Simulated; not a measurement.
## C2H5F3Ge: single-point calculation

System: C2H5F3Ge, SMILES C[CH2][Ge]([F])([F])[F].
Method: RKS PBE/STO-3G.

Some settings of this run were made unusual or wrong on purpose. The geometry was changed on purpose from one at this level: PBE0-D4/def2-TZVP.

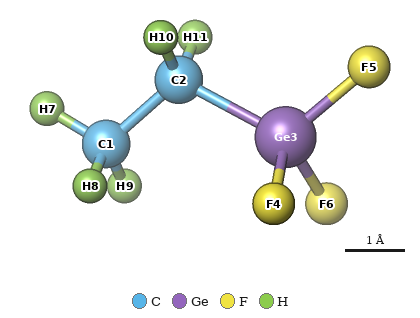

**Figure 1.** The structure (ball-and-stick view, seen at a tilt; atoms are numbered from 1 in the order of the input). Sticks mark near contacts. Bond lengths as drawn: C–C 1.71 Å, C–Ge 2.15 Å, C–H 1.22 Å and F–Ge 1.92 Å.

### Input
```yaml
crystal:
  periodic: [false, false, false]
  atoms:
    - {symbol: C, position_ang: [0.028932, -1.293029, 1.021207]}
    - {symbol: C, position_ang: [0.658629, -0.455435, -0.326637]}
    - {symbol: Ge, position_ang: [-0.380910, 1.389373, -0.716391]}
    - {symbol: F, position_ang: [-2.253626, 1.138648, -1.071181]}
    - {symbol: F, position_ang: [0.298385, 2.366295, -2.224262]}
    - {symbol: F, position_ang: [-0.314300, 2.617761, 0.760937]}
    - {symbol: H, position_ang: [0.651725, -2.329764, 1.201535]}
    - {symbol: H, position_ang: [-1.146197, -1.587753, 0.858509]}
    - {symbol: H, position_ang: [0.110522, -0.626819, 2.042858]}
    - {symbol: H, position_ang: [0.583092, -1.119713, -1.351719]}
    - {symbol: H, position_ang: [1.836996, -0.163515, -0.171672]}
basis:
  gaussian: {orbitals: STO-3G, final_grid: {core_spheres: 1, valence_spheres: 1, degree: 1}}
hamiltonian: {xc: {name: PBE}}
```

Launch command:
```bash
dft run in.yaml --threads 4 --pin off --events-out ev --progress --plain --max-ram 11315MiB
```

### The program's output
```
Functional definition: PBE
  name "PBE"
  cite "Perdew, Burke & Ernzerhof, Phys. Rev. Lett. 77, 3865 (1996) doi:10.1103/PhysRevLett.77.3865"
  parent pbe
  parameter kappa = 0.804
  parameter beta = 0.06672455060314922
  exchange = pbe_x(kappa = kappa, mu = beta*pi^2/3)
  correlation = pbe_c(beta = beta)
606 factors; integrals over basis functions are off by at most 3.3e-5 eV
mean field evaluation 1: about -65746.5648 eV, gradient 3.7e2 eV
mean field evaluation 2: about -65866.4033 eV, gradient 1.2e2 eV
mean field evaluation 4: about -65936.5196 eV, gradient 9.0e1 eV
mean field evaluation 8: about -66003.4005 eV, gradient 2.3e1 eV
mean field evaluation 16: about -66026.8404 eV, gradient 1.3e1 eV
mean field evaluation 32: about -66002.6240 eV, gradient 7.9e1 eV
mean field evaluation 64: about -66027.6783 eV, gradient 2.8e1 eV
mean field evaluation 96: about -66028.9675 eV, gradient 1.1e1 eV
mean field -66029.36795303 eV, -2426.5345159606 hartree, gradient 2.2e-5 eV, S^2 0.000000; 8 other end points of the search recorded, 0 dependent functions left out
reference -66029.36795887 eV, -2426.5345161754 hartree; 38, 38 occupied and 10, 10 virtual orbitals, 606 factors
Total energy: -66029.36795887 eV, -2426.5345161754 hartree
```

### Outcome

| quantity | value |
| --- | --- |
| outcome | converged |
| total energy | −66029.3680 eV |
| SCF solution under orbital rotations | stable |
| hardware | 4 threads of Arm Neoverse V2, 23 GiB of memory available, shared host |
| wall time | 1.4 s (CPU time 3.4 s) |
| peak memory | 0.07 GiB |

### What went wrong

A setting was made wrong on purpose: grid. The program still converged; that alone doesn't make its numbers results for the intended system.
